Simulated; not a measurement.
# LaSb: what the fields show

Input file:

```
crystal:
  lattice:
    - [0.0, 3.245, 3.245]
    - [3.245, 0.0, 3.245]
    - [3.245, 3.245, 0.0]
  atoms:
    - { symbol: La, position: [0.0, 0.0, 0.0] }
    - { symbol: Sb, position: [0.5, 0.5, 0.5] }
hamiltonian:
  xc: pbe
  pseudopotentials: { kind: paw }
kpoints:
  mp_grid: { grid: [7, 7, 7] }
scf:
  occupations: { method: gaussian, width: 0.018 }
output:
  forces: true
  stress: true
  eigenvalues: true
  write_density: true
  write_potential: true
  elf: true
  volumetric_format: npy
```

Run with:

```sh
dft run input.yaml --threads 2 --pin off --max-ram 5632MiB --backend cpu --events-out ev --progress --plain --runs-dir out
```

Below, planes, directions and counts refer to the conventional cell (a = 6.49 Å, b = 6.49 Å, c = 6.49 Å, α = 90.00°, β = 90.00°, γ = 90.00°).

Space group Fm-3m.

Computed with Kohn-Sham DFT of a periodic cell, PBE, built-in PAW.

The density is the valence pseudo-density of a PAW calculation; it isn't the true density close to the nuclei.

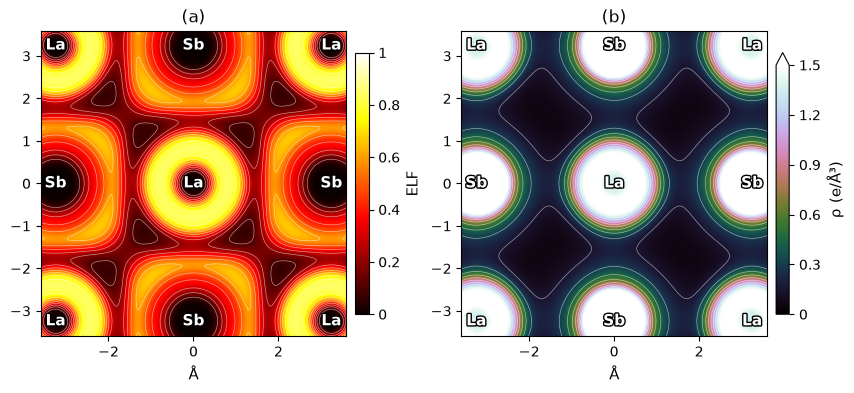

Figure 1. (a) ELF; (b) valence charge density (pseudo) on the (100) plane of the conventional cell.

Q: Interpret the plot.

A: The plane passes through La and Sb nuclei. La–Sb (3.25 Å): the density is about 0.2 e/Å³ at the midpoint; the ELF peaks at about 0.60 in the valence shell of Sb, 1.3 Å from its nucleus, and drops to about 0.25 between the two atoms; no localised pair shows between them. Between the atoms the lowest density in this plane is 0.06 e/Å³. The features right at La lie inside the PAW spheres, where the map follows smoothed inner orbitals and isn't to be read closely.

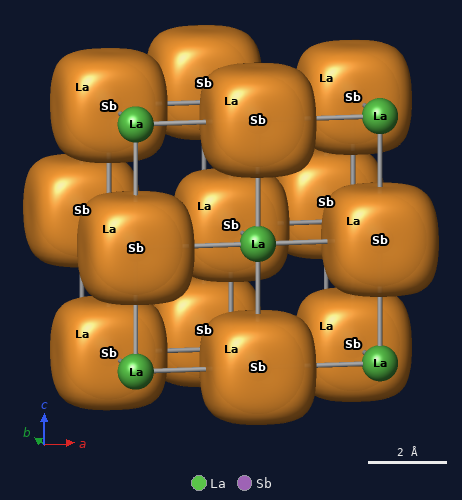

Figure 2. Isosurface of the ELF at 0.55 (orange), seen slightly off an axis. Only the valence region is drawn (cores and ρ < 0.01 e/Å³ removed). Sticks mark near contacts.

Q: Describe the localisation domains.

A: The ELF exceeds this value in four regions wrapped around Sb (the valence shell of each), counted in one cell of 8 atoms. Any copies at cell faces, edges or corners count once.

Timing: the PBE single point behind this (2 atoms in its input) needed 4.2 s of wall time on 2 threads of AMD EPYC 7571, with a peak memory of 0.41 GiB. The host was shared, so the time is rough. The program was a development build.
